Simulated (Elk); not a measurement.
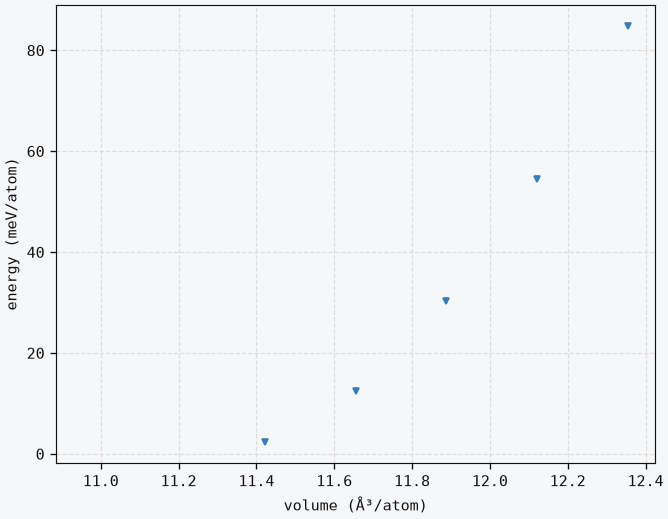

The figure shows the energy against volume for ZrMoC₂, space group R-3m (No. 166).

Cell as given: a = 5.568 Å, b = 5.568 Å, c = 5.568 Å, α = 33.41°, β = 33.41°, γ = 33.41°; 4 atoms.

Calculation (Elk 11.2.3 (patched build)): all-electron LAPW DFT, no spin polarisation; energies at scaled volumes of the given cell, shape and fractions fixed, counted from the fit's minimum, third-order Birch-Murnaghan fit. Level: PBEsol.

```csv
setting,value
k mesh,10×10×10
occupations,Fermi–Dirac
smearing width,0.05 eV
potentials,APW+lo converged
program settings,rgkmax 10
```

The points at volume 10.96 Å³/atom and 11.19 Å³/atom are left out of the plot. What values does the calculation give there?

```tsv
volume (Å³/atom)	energy (meV/atom)
10.96	7.59
11.19	0.34
```

Note: shape and atomic fractions are frozen while scaling, which makes layered, chain and framework solids too stiff.

The PBEsol equation of state behind this (4 atoms in its input) needed 60 min of wall time on 4 threads of Intel Xeon Platinum 8259CL (Skylake/Cascade Lake). Launch command: `OMP_NUM_THREADS=4 elk`. The host was shared with other jobs.
